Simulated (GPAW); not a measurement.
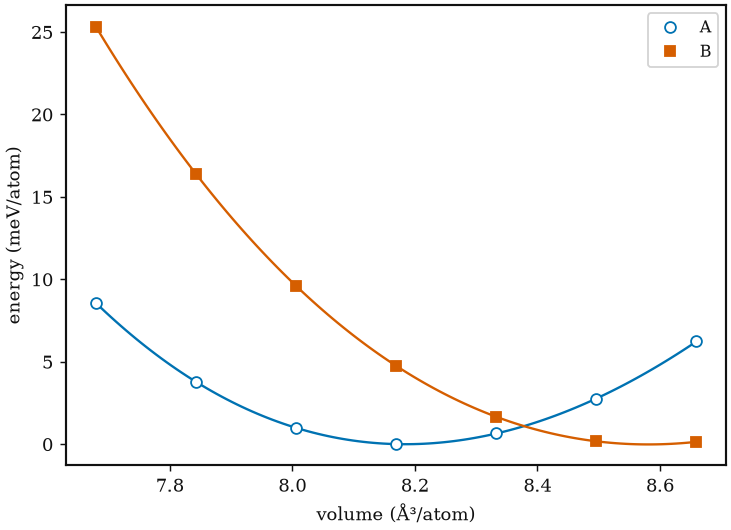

The figure compares two calculations of the energy against volume, each curve from its own zero. The first is for LiF, space group Fm-3m (No. 225).

The cell holds 2 atoms.

Method: PAW DFT in plane waves, on a grid or in atomic orbitals, no spin polarisation; energies at scaled volumes of the given cell, shape and fractions fixed, counted from the fit's minimum, third-order Birch-Murnaghan fit (GPAW 26.7.0). Level: MS2.

```
         setting                                 value
          k mesh                              11×11×11
     occupations                           Fermi–Dirac
  smearing width                               0.05 eV
      potentials  GPAW PAW data sets (gpaw data 1.2.1)
     wave cutoff                                800 eV
program settings                              basis pw
```

In the second, the level changes from MS2 to PBE.

> Which of A and B is the second calculation, and what did the change do?

B. The equilibrium volume rises from 8.18 to 8.58 Å³/atom (+4.9 %) and the bulk modulus falls from 79.4 to 71.3 GPa (−10 %).

For both, limits of the calculation: the fit and the printed pressures don't fully agree, or the minimum lies near the end of the range.

V0 and the bulk modulus come from third-order Birch–Murnaghan fits.

Wall times with 2 atoms in the input: PBE equation of state, 48 s; MS2 equation of state, 2.6 min. They ran on one thread of Arm Neoverse V2. Each time covers all that its run computed. The hosts were shared, so the times are rough.
